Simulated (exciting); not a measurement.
Consider ZnS, space group F-43m.

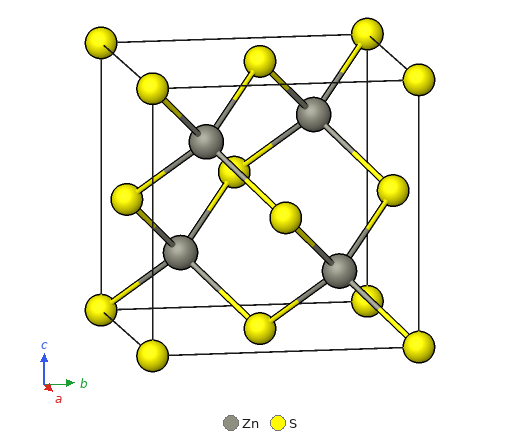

The structure (zinc grey, sulfur yellow). Bonds to atoms that aren't drawn are left out. Some periodic images of atoms are drawn too.

```
Zn S
1.0
     0.00000    2.70200    2.70200
     2.70200    0.00000    2.70200
     2.70200    2.70200    0.00000
Zn S
1 1
Cartesian
  4.0530 4.0530 4.0530
  0.0000 0.0000 0.0000
```

Absorber: atom 2, with 4 Zn at 2.34 Å (tetrahedral, site symmetry -43m). Method: exciting, all-electron LAPW+lo, PBE, exchange and screened direct term (singlet BSE), 5×5×5 shifted k points, 16 conduction bands, |G+q| up to 3 bohr⁻¹, full RPA screening with nempty = 37, Lorentzian half width 0.45 eV.

The database entry behind the starting cell differs from later determinations by our own check (about 0.1 % short), so it need not match the best structure at ambient conditions.

Q: Predict the S K near-edge structure at this level.

Bound core exciton? Undecided on this mesh: the first bright state (over 5 % of the brightest) lies at 0.34 eV from the Kohn–Sham onset and at -0.18 eV from the lowest bare transition of its own mesh; weaker or dark states reach down to -0.07 eV. Maxima (height): 0.9 eV (1.00), 3.1 eV (0.55), 4.7 eV (0.47), 8.0 eV (0.26) and 13.5 eV (0.28).

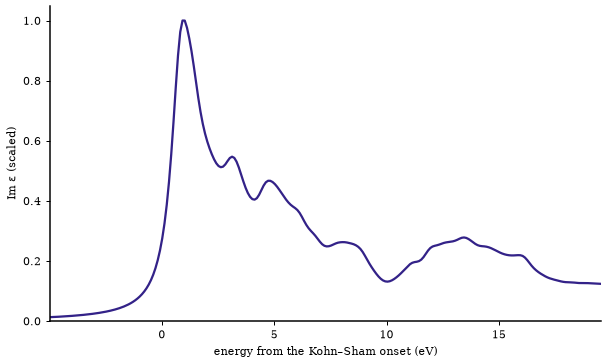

Energy from the Kohn–Sham onset, core level to the lowest empty state found on the meshes used; Im ε in relative units.

A mesh of 125 points doesn't converge binding energies. Exchange and the short-range direct term aren't converged in the kernel cutoff. The zero comes from the unshifted 5×5×5 ground-state mesh; it is exact only where the band minimum lies on that mesh. The Kohn–Sham onset, 2401 eV, is no photon energy (tabulated edge of the element: 2472 eV): the scale needs a rigid shift. No quasiparticle correction widens the gap or stretches the bands. Vibrations and energy-dependent lifetimes are left out. The structure is a published determination, not relaxed.

Measured cost of this study's runs, whether or not they are used above (exciting, PBE, LAPW, ZnS, 2 atoms, k-mesh 5×5×5), all on 4 MPI ranks of Arm Neoverse V1, shared host:

| run | empty bands | runs | wall time |
| --- | --- | --- | --- |
| SCF | – | 2 | 14 to 16 s each |
| core-level BSE | 16 | 1 | 11 min |

Each time is that of one step. Some steps read the files of earlier runs, which need not all be listed here.

[Banner, clock and machine lines of the logs are left out without a mark of their own.]

[Logs are printed without paths, hosts, clocks, repeated set-up lines and the standing remarks that a program may print on its own settings, such as how far it seeks lower states.]

[Hosts, paths, dates, database ids (printed as entryN), source tags and the programs' standing remarks are cut or masked in the printed files.]
